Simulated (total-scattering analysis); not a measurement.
# S(Q) of glassy 79SiO₂–5Al₂O₃–16CaO (mol %)

Glassy 79SiO₂–5Al₂O₃–16CaO (mol %) at 300 K, in a periodic box of 599 atoms; classical molecular dynamics, Morse and Coulomb pair potential with partial charges (Pedone, Malavasi, Menziani, Cormack and Segre, J. Phys. Chem. B 110, 11780 (2006)). The density is 2.59 g/cm³. All curves are averages over 8.0 ps. How it was made: 599 atoms placed at random at 2.37 g/cm³, melted at 4000 K for 8 ps, cooled at 200 K/ps. So fast a quench leaves no time for crystals.

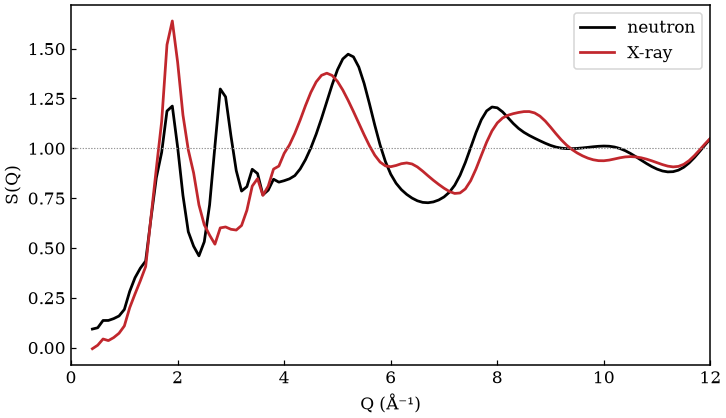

The X-ray curve is highest at Q = 1.88 Å⁻¹ (S ≈ 1.6), the neutron curve at 5.21 Å⁻¹ (S ≈ 1.5). The two differ because they weigh the pairs of atoms differently: Si–Si counts for 13 % with X-rays (at Q = 0, by the numbers of electrons) and 5 % with neutrons, O–O for 24 % and 51 %. A peak at 1.88 Å⁻¹, the first clear one of the X-ray curve, means a repeat length of 2π/1.88 = 3.34 Å.

Unless a measurement is named, the values are calculated.

Measured cost: 1.8 min on 1 thread of Arm Neoverse V1, shared host (LAMMPS, dynamics of 33873 steps in all, Ca32Al22Si160O385, 599 atoms).
